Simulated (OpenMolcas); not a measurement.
# Rh⁵⁺ among point charges: CASSCF and CASPT2 levels and susceptibility

How does a field of 2 point charges split the states of Rh⁵⁺, and what χT follows?

Method: state-averaged CASSCF and CASPT2, spin-orbit coupling by RASSI with atomic mean-field integrals. Code: OpenMolcas 26.06.

## 1. The atom as given

```
Species                           : Rh⁵⁺ (rhodium, Z = 45, 40 electrons)
Basis                             : ANO-RCC-VDZP [6s5p3d1f], 43 functions
Scalar Hamiltonian                : DKH2, point nucleus
Inactive shells                   : 1s 2s 2p 3s 3p 3d 4s 4p
Active space                      : 4 electrons in 5 orbitals (4d)
Some configurations of this space : 4d4
Orbitals                          : optimised for each spin and parity, averaged over all roots
```

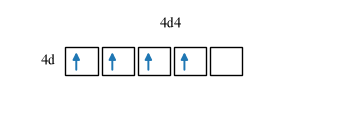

Occupation of the outer shells (arrows by Hund's rule).

The ion sits among 2 point charges of -2 e arranged as a linear pair (D∞h), 2.25 Å from the ion.

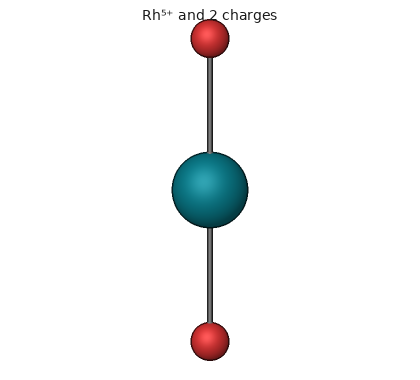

The ion and the point charges (red).

Each step is its own input file, run in one work folder so that later steps find the files of earlier ones. Labels, J, g values, rates, χT and fits are worked out afterwards by a script from the matrices that RASSI stores. The input lists half of the charges; inversion (Group=XYZ) makes the rest.

## 2. One- and two-electron integrals

Contents of a.inp:

```
&GATEWAY
Coord
1

Rh 0.0 0.0 0.0
Basis=ANO-RCC-VDZP
Group=XYZ
NoMove
AngMom=0.0 0.0 0.0
AMFI
XField
1 Angstrom 0
0.000000 0.000000 2.250000 -2.000000
&SEWARD
```

Log:

```text
Basis set label: RH.ANO-RCC...6S5P3D1F.

      Electronic valence basis set:
      ------------------
      Associated Effective Charge  45.000000 au
      Associated Actual Charge     45.000000 au
      Nuclear Model: Point charge

      Shell  nPrim  nBasis  Cartesian Spherical Contaminant
         s      21       6        X
         p      18       5        X
         d      13       3                 X
         f       6       1                 X
                  Relativistic Douglas-Kroll-Hess integrals:
                    - DKH order of Hamiltonian: 2
                    - DKH order of Properties : 0
                  Atomic mean-field integrals
```

## 3. CASSCF: quintets of even parity, 5 roots

Contents of a.inp:

```
&RASSCF
FileOrb=start.orb
Symmetry=1
Spin=5
nActEl=4 0 0
Inactive=9 9
Ras2=5 0
CIRoot=5 5 1
SDav=5
CIMx=300
Iter=120 100
PrWF=0.3
OrbListing=Nothing
MaxOrb=0
>>> COPY $Project.JobIph JOB001
```

start.orb holds the contracted functions of the basis, ordered by shell, or the orbitals of the step before.

Log (excerpt; [...] marks lines left out):

```text
[...]
      Number of active orbitals                  5
[...]
      Spin quantum number                      2.0
[...]
      Active orbitals                            5   0
[...]
      Number of CSFs                             5
      Number of root(s) required                 5
[...]
      Convergence after  7 iterations
[...]
      Natural orbitals and occupation numbers for root  1
      sym 1:   1.000000   1.000000   0.000000   1.000000   1.000000
      Natural orbitals and occupation numbers for root  2
      sym 1:   1.000000   1.000000   1.000000   0.000000   1.000000
      Natural orbitals and occupation numbers for root  3
      sym 1:   1.000000   1.000000   0.000000   1.000000   1.000000
::    RASSCF root number  1 Total energy:  -4779.37008063
::    RASSCF root number  2 Total energy:  -4779.35195321
::    RASSCF root number  3 Total energy:  -4779.35195321
::    RASSCF root number  4 Total energy:  -4779.31795666
::    RASSCF root number  5 Total energy:  -4779.31795666
```

## 4. Reference wave functions, triplets of even parity, 45 roots

Contents of a.inp:

```
&RASSCF
FileOrb=start.orb
Symmetry=1
Spin=3
nActEl=4 0 0
Inactive=9 9
Ras2=5 0
CIRoot=45 45 1
SDav=45
CIMx=300
Iter=120 100
PrWF=0.3
OrbListing=Nothing
MaxOrb=0
>>> COPY $Project.JobIph JOB002
```

Log (excerpt; [...] marks lines left out):

```text
[...]
      Number of active orbitals                  5
[...]
      Spin quantum number                      1.0
[...]
      Active orbitals                            5   0
[...]
      Number of CSFs                            45
      Number of root(s) required                45
[...]
      Convergence after  7 iterations
[...]
      Natural orbitals and occupation numbers for root  1
      sym 1:   0.981723   0.981723   0.036555   1.000000   1.000000
      Natural orbitals and occupation numbers for root  2
      sym 1:   0.981723   0.981723   0.036555   1.000000   1.000000
      Natural orbitals and occupation numbers for root  3
      sym 1:   1.137580   1.137580   0.228478   0.748181   0.748181
::    RASSCF root number  1 Total energy:  -4779.26661359
::    RASSCF root number  2 Total energy:  -4779.26661359
::    RASSCF root number  3 Total energy:  -4779.26620675
[...]
::    RASSCF root number 27 Total energy:  -4779.20531954
::    RASSCF root number 28 Total energy:  -4779.20531954
::    RASSCF root number 29 Total energy:  -4779.20422378
::    RASSCF root number 30 Total energy:  -4779.20422378
```

## 5. CASSCF: singlets of even parity, 50 roots

Contents of a.inp:

```
&RASSCF
FileOrb=start.orb
Symmetry=1
Spin=1
nActEl=4 0 0
Inactive=9 9
Ras2=5 0
CIRoot=50 50 1
SDav=50
CIMx=300
Iter=120 100
PrWF=0.3
OrbListing=Nothing
MaxOrb=0
>>> COPY $Project.JobIph JOB003
```

Log (excerpt; [...] marks lines left out):

```text
[...]
      Number of active orbitals                  5
[...]
      Spin quantum number                      0.0
[...]
      Active orbitals                            5   0
[...]
      Number of CSFs                            50
      Number of root(s) required                50
[...]
      Convergence after  6 iterations
[...]
      Natural orbitals and occupation numbers for root  1
      sym 1:   1.000000   1.000000  -0.000000   1.000000   1.000000
      Natural orbitals and occupation numbers for root  2
      sym 1:   1.000000   1.000000   0.000000   1.000000   1.000000
      Natural orbitals and occupation numbers for root  3
      sym 1:   1.083002   0.812861   0.208274   0.812861   1.083002
::    RASSCF root number  1 Total energy:  -4779.22520428
::    RASSCF root number  2 Total energy:  -4779.22520428
::    RASSCF root number  3 Total energy:  -4779.21276402
[...]
::    RASSCF root number 27 Total energy:  -4779.16184466
::    RASSCF root number 28 Total energy:  -4779.14993583
::    RASSCF root number 29 Total energy:  -4779.14993583
::    RASSCF root number 30 Total energy:  -4779.12800308
```

## 6. RASSI: spin-orbit coupling between the states

Contents of a.inp:

```
&RASSI
NrOfJobIphs=3 5 45 50
1 2 3 4 5
1 2 3 4 5 6 7 8 9 10 11 12 13 14 15 16 17 18 19 20 21 22 23 24 25 26 27
28 29 30 31 32 33 34 35 36 37 38 39 40 41 42 43 44 45
1 2 3 4 5 6 7 8 9 10 11 12 13 14 15 16 17 18 19 20 21 22 23 24 25 26 27
28 29 30 31 32 33 34 35 36 37 38 39 40 41 42 43 44 45 46 47 48 49 50
IphNames
JOB001
JOB002
JOB003
EJob
SpinOrbit
DIPRint=1.0
SOCoupling=1000.0
Subsets=2
Property=9
'ANGMOM' 1 'ANGMOM' 2 'ANGMOM' 3 'MLTPL  1' 1 'MLTPL  1' 2 'MLTPL  1' 3
'AMFI' 1 'AMFI' 2 'AMFI' 3
SOProperty=3
'ANGMOM' 1 'ANGMOM' 2 'ANGMOM' 3
```

Log (excerpt; [...] marks lines left out):

```text
SPIN-FREE ENERGIES:
  (Shifted by EMIN (a.u.) =      -4779.3700806325)
 SF State       Relative EMIN(au)   Rel lowest level(eV)    D:o, cm**(-1)      L_eff
     1             0.0000000000        0.0000000000              0.0000         2.0
     2             0.0181274264        0.4932724019           3978.5102         2.0
     3             0.0181274264        0.4932724019           3978.5102         2.0
     4             0.0521239718        1.4183655286          11439.8895         2.0
     5             0.0521239718        1.4183655286          11439.8895         2.0
     6             0.1034670398        2.8154815827          22708.3904         4.8
     7             0.1034670398        2.8154815827          22708.3904         4.8
     8             0.1038738789        2.8265522387          22797.6813         4.6
     9             0.1038738789        2.8265522387          22797.6813         4.6
    10             0.1129389862        3.0732263745          24787.2424         4.6
[...]
Eigenvalues of complex Hamiltonian:
   -----------------------------------
  (Shifted by EMIN (a.u.) =      -4779.3700806325)
 SO State       Relative EMIN(au)   Rel lowest level(eV)    D:o, cm**(-1)     J-value
     1            -0.0061968703        0.0000000000              0.0000         1.8
     2            -0.0052390684        0.0260631169            210.2132         1.8
     3            -0.0052390684        0.0260631169            210.2132         1.8
     4            -0.0025310716        0.0997514639            804.5498         2.0
     5            -0.0025310716        0.0997514639            804.5498         2.0
     6             0.0136510771        0.5400901620           4356.1209         2.4
     7             0.0136510771        0.5400901620           4356.1209         2.4
     8             0.0139086554        0.5470992260           4412.6528         2.5
     9             0.0168818929        0.6280051393           5065.2030         3.4
    10             0.0174953636        0.6446985274           5199.8443         3.3
    11             0.0174953636        0.6446985274           5199.8443         3.3
[...]
```

These steps: 30 s of run time, 1 thread, shared host.

Spin-free states, with their symmetry labels:

| state | degeneracy | E (cm-1) | free-ion L (%) |
| --- | --- | --- | --- |
| 5Sigma | 1 | 0 | D (100) |
| 5Pi | 2 | 3979 | D (100) |
| 5Delta | 2 | 11440 | D (100) |
| 3Gamma | 2 | 22708 | H (78) |
| 3Phi | 2 | 22798 | H (68) |
| 3Delta | 2 | 24787 | H (64) |
| 3H | 2 | 25098 | H (100) |
| 3Pi | 2 | 25698 | G (36) |
| 3Sigma | 1 | 25998 | F (52) |
| 3Delta | 2 | 26297 | F (67) |
| 3Pi | 2 | 27302 | H (52) |
| 3Sigma | 1 | 28520 | G (81) |
| 3Sigma | 1 | 28844 | H (92) |
| 3Pi | 2 | 29825 | P (71) |
| 3Phi | 2 | 29989 | F (84) |
| 1I | 2 | 31797 | I (100) |
| 3Pi | 2 | 32662 | F (37) |
| 3Sigma | 1 | 33513 | P (54) |
| 1Sigma | 1 | 34527 | G (64) |
| 1Pi | 2 | 35052 | G (64) |
| 3Delta | 2 | 35694 | G (53) |
| 1H | 2 | 35801 | I (100) |
| 3Phi | 2 | 36161 | G (52) |
| 1Delta | 2 | 36250 | G (66) |

With spin-orbit coupling:

```json
{"E (cm-1)": "0.0", "Degeneracy": "1", "2S+1": "5", "g": ""}
{"E (cm-1)": "210.2", "Degeneracy": "2", "2S+1": "5", "g": "0.00 0.00 3.99"}
{"E (cm-1)": "804.5", "Degeneracy": "2", "2S+1": "5", "g": "0.00 0.00 7.88"}
{"E (cm-1)": "4356", "Degeneracy": "2", "2S+1": "5", "g": "0.00 0.00 5.39"}
{"E (cm-1)": "4413", "Degeneracy": "1", "2S+1": "5", "g": ""}
{"E (cm-1)": "5065", "Degeneracy": "1", "2S+1": "5", "g": ""}
{"E (cm-1)": "5200", "Degeneracy": "2", "2S+1": "5", "g": "0.00 0.00 2.55"}
{"E (cm-1)": "5439", "Degeneracy": "2", "2S+1": "5", "g": "0.00 0.00 6.05"}
{"E (cm-1)": "5706", "Degeneracy": "2", "2S+1": "5", "g": "0.00 0.00 9.95"}
{"E (cm-1)": "10659", "Degeneracy": "1", "2S+1": "5", "g": ""}
{"E (cm-1)": "10670", "Degeneracy": "1", "2S+1": "5", "g": ""}
{"E (cm-1)": "11730", "Degeneracy": "2", "2S+1": "5", "g": "0.00 0.00 0.07"}
{"E (cm-1)": "12591", "Degeneracy": "2", "2S+1": "5", "g": "0.00 0.00 4.03"}
{"E (cm-1)": "13312", "Degeneracy": "2", "2S+1": "5", "g": "0.00 0.00 7.99"}
{"E (cm-1)": "13925", "Degeneracy": "2", "2S+1": "5", "g": "0.00 0.00 11.94"}
{"E (cm-1)": "21592", "Degeneracy": "2", "2S+1": "3", "g": "0.00 0.00 5.72"}
{"E (cm-1)": "22071", "Degeneracy": "2", "2S+1": "3", "g": "0.00 0.00 8.44"}
{"E (cm-1)": "22748", "Degeneracy": "2", "2S+1": "3", "g": "0.00 0.00 3.69"}
{"E (cm-1)": "23431", "Degeneracy": "2", "2S+1": "3", "g": "0.00 0.00 11.70"}
{"E (cm-1)": "23869", "Degeneracy": "1", "2S+1": "3", "g": ""}
{"E (cm-1)": "23991", "Degeneracy": "2", "2S+1": "3", "g": "0.00 0.00 8.75"}
{"E (cm-1)": "24099", "Degeneracy": "2", "2S+1": "3", "g": "0.00 0.00 5.48"}
{"E (cm-1)": "24523", "Degeneracy": "2", "2S+1": "3", "g": "0.00 0.00 4.00"}
{"E (cm-1)": "24607", "Degeneracy": "2", "2S+1": "3", "g": "0.00 0.00 2.13"}
```

The table of states holds 24 of 58 computed; the rest, higher up, is left out. Principal g values are given for doublets only; a zero marks a field direction without first-order Zeeman splitting.

Powder χT (cm³ K/mol): 0.02 at 2 K, 0.05 at 5 K, 0.10 at 10 K, 0.20 at 20 K, 0.51 at 50 K, 0.94 at 100 K, 1.20 at 150 K, 1.34 at 200 K, 1.44 at 250 K, 1.51 at 300 K.

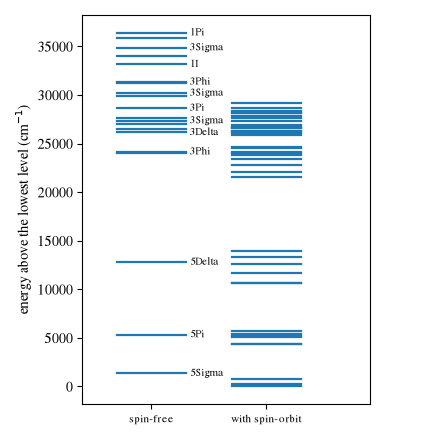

The states in the field without (left) and with (right) spin-orbit coupling.

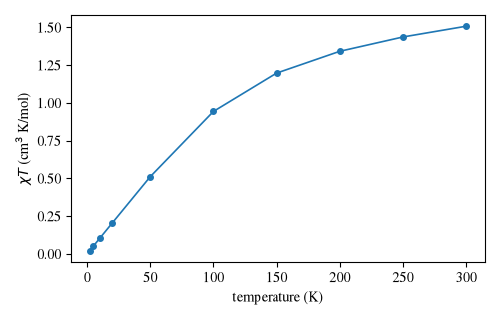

χT against temperature.

Orbitals of the lowest block (energies include the constant potential of the surroundings):

| shell | space | energy (hartree) | mean occupation | ⟨r²⟩ (bohr²) |
| --- | --- | --- | --- | --- |
| 1s | inactive | -859.2128 | 2.000 | 0.00140 |
| 2s | inactive | -129.1211 | 2.000 | 0.0236 |
| 2p | inactive | -115.7287 | 6.000 | 0.0187 |
| 3s | inactive | -25.8144 | 2.000 | 0.172 |
| 3p | inactive | -21.2842 | 6.000 | 0.175 |
| 3d | inactive | -14.0167 | 10.000 | 0.162 |
| 4s | inactive | -5.3455 | 2.000 | 1.08 |
| 4p | inactive | -3.9134 | 6.000 | 1.24 |
| 4d | RAS2 |  | 4.000 | 1.82 |

(Continued in part 2 of 2.)

Run times: of two timed runs behind this, the shorter took 6.8 s of wall time and the longer 30 s, on one thread (processor not recorded).
